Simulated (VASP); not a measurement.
# Bands of WB along high-symmetry lines

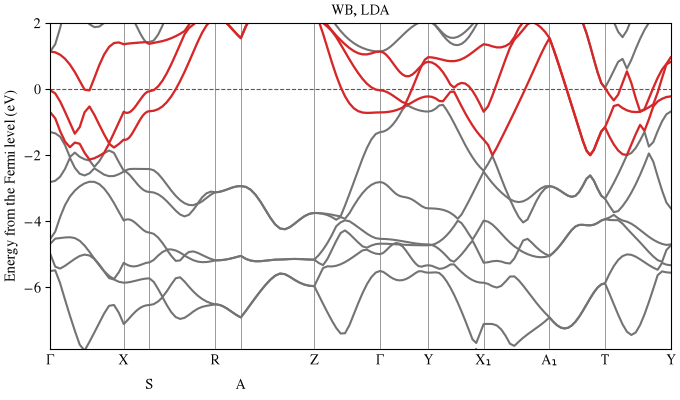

WB, orthorhombic, space group Cmcm (No. 63), with a = 3.162 Å, b = 8.482 Å and c = 3.095 Å. The plot shows bands calculated in VASP with the LDA functional (10 × 10 × 10 k-points). Zero is the Fermi level.

Three bands cross the Fermi level on these lines, so there is no gap. The lowest of them runs from −2.14 eV between X and Γ (about 47 % of the way from X) to 2.43 eV between A and Z (about 33 % of the way from A). Another, higher up, runs from −2.00 eV between T and A₁ (about 27 % of the way from T) to 2.43 eV between A and Z (about 33 % of the way from A). The run leaves out spin–orbit coupling, which for W splits and shifts bands noticeably. Whether WB takes this structure at room conditions isn't tested here.

The run (VASP, SCF and bands, LDA, BW, 4 atoms, k-mesh 10×10×10, cutoff 420 eV) took 24 s on 4 MPI ranks of Intel Xeon 6975P-C (Granite Rapids), shared host.
